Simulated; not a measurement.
# Ga⁵⁺: atomic calculation

Ga⁵⁺ (Z = 31, 26 electrons) in the configuration [Ar] 3d8 (3d3/2: 4, 3d5/2: 4). Computed at this level: Dirac Kohn-Sham, PBE, spin-unpolarised, spherical densities, finite nucleus (the in-house radial solver).

Input file:
```
Z 31
configuration [Ar] 3d8
relativity Dirac
functional pbe,pbe
spin unpolarised
j_filling energy
nucleus finite rms 3.9973 fm
c 137.035999084
```

Energies in input and log are in hartree, lengths in bohr (the nuclear radius in fm).

Hardware: 1 CPU thread, shared host.

The program's output:
```
1s1/2   1   2.0000        -379.07402143
2s1/2   1   2.0000         -49.64004675
2p1/2   1   2.0000         -44.31530648
2p3/2   1   4.0000         -43.29920609
3s1/2   1   2.0000          -8.54770204
3p1/2   1   2.0000          -6.81234267
3p3/2   1   4.0000          -6.67237113
3d3/2   1   4.0000          -3.73643803
3d5/2   1   4.0000          -3.71629658
Etot -1936.2953324227335
Ekin 1975.062654393698
Encl -4590.084571861744
Eh 751.6906933673185
Exc -72.96410832200607
err 4.823478969746795e-10
it 15
```

Orbitals:

| orbital | occupation | energy (eV) | ⟨r⟩ (bohr) | outer maximum (bohr) |
| --- | --- | --- | --- | --- |
| 1s | 2 | −10315.1 | 0.04860 | 0.0318 |
| 2s | 2 | −1350.8 | 0.2176 | 0.183 |
| 2p1/2 | 2 | −1205.9 | 0.1883 | 0.144 |
| 2p3/2 | 4 | −1178.2 | 0.1918 | 0.147 |
| 3s | 2 | −232.595 | 0.6410 | 0.561 |
| 3p1/2 | 2 | −185.373 | 0.6543 | 0.556 |
| 3p3/2 | 4 | −181.564 | 0.6638 | 0.564 |
| 3d3/2 | 4 | −101.674 | 0.7062 | 0.515 |
| 3d5/2 | 4 | −101.126 | 0.7098 | 0.518 |

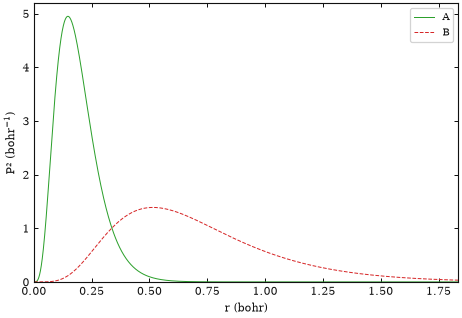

Fig. 1: The radial probability densities P² (large components) of 2p3/2 and 3d3/2. A is 2p3/2; B is 3d3/2. 2p3/2: outer maximum at 0.147 bohr, ⟨r⟩ = 0.192 bohr, 0 nodes, eigenvalue −1178 eV; 3d3/2: outer maximum at 0.515 bohr, ⟨r⟩ = 0.706 bohr, 0 nodes, eigenvalue −101.7 eV.

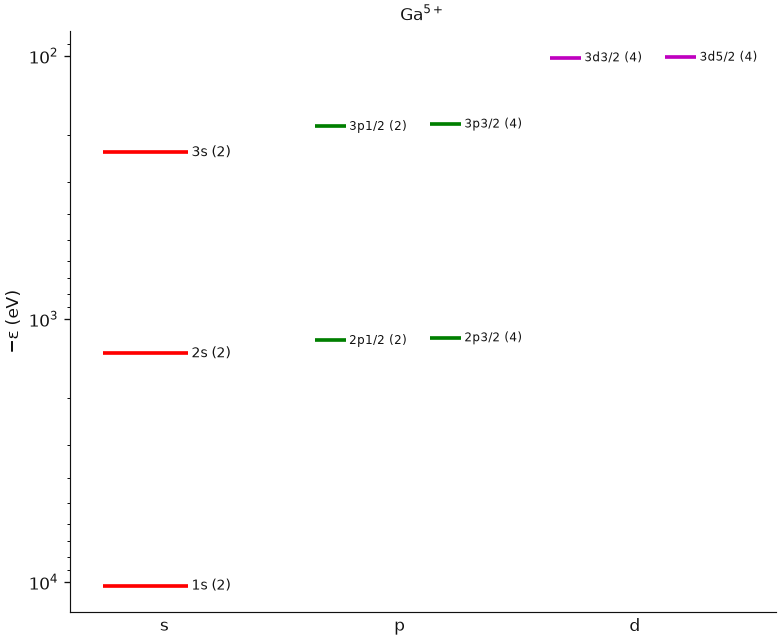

Fig. 2: All occupied levels, on a logarithmic scale of binding energy, are drawn (occupations in brackets, the lower j at the left of each column). The highest occupied level is 3d5/2 at −101.1 eV. The highest 7 occupied levels, from the top down, are 3d5/2 (−101.1 eV), 3d3/2 (−101.7 eV), 3p3/2 (−181.6 eV), 3p1/2 (−185.4 eV), 3s (−232.6 eV), 2p3/2 (−1178 eV), 2p1/2 (−1206 eV). Spin-orbit splittings: 3d 0.548 eV, 3p 3.81 eV, 2p 27.6 eV.

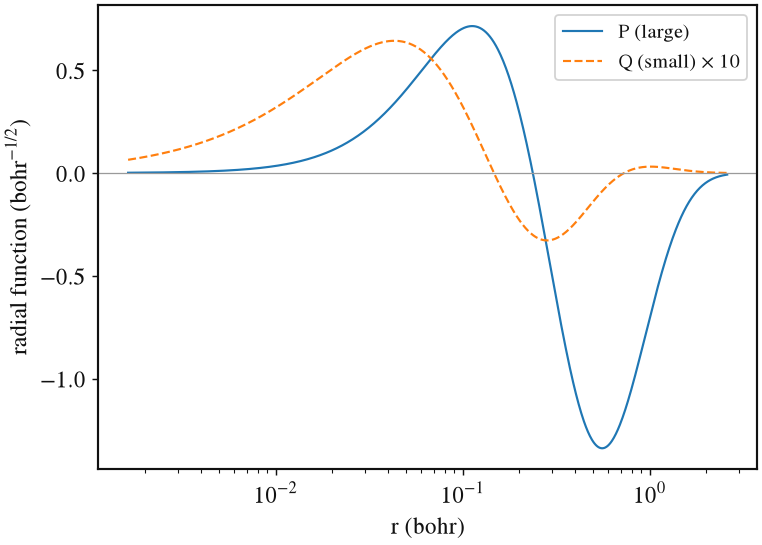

Fig. 3: The large and small radial components of the 3p1/2 spinor. The spinor has κ = 1: the large component has l = 1 and 1 radial node (r = 0.237 bohr), the small one has l = 0. The small component carries 0.052 % of the norm; ⟨r⟩ = 0.654 bohr and the eigenvalue is −185.4 eV.

Summary:

| quantity | value |
| --- | --- |
| outcome | converged |
| total energy | −1936.2953 hartree |
| kinetic energy | 1975.0627 hartree |
| electron–nucleus energy | −4590.0846 hartree |
| Hartree energy | 751.690693 hartree |
| exchange–correlation energy | −72.964108 hartree |
| radius at density 0.001 e/bohr³ | 2.22 bohr |
| SCF iterations | 15 |

Cost: the run behind this needed 0.08 s of wall time on one thread (processor not recorded).
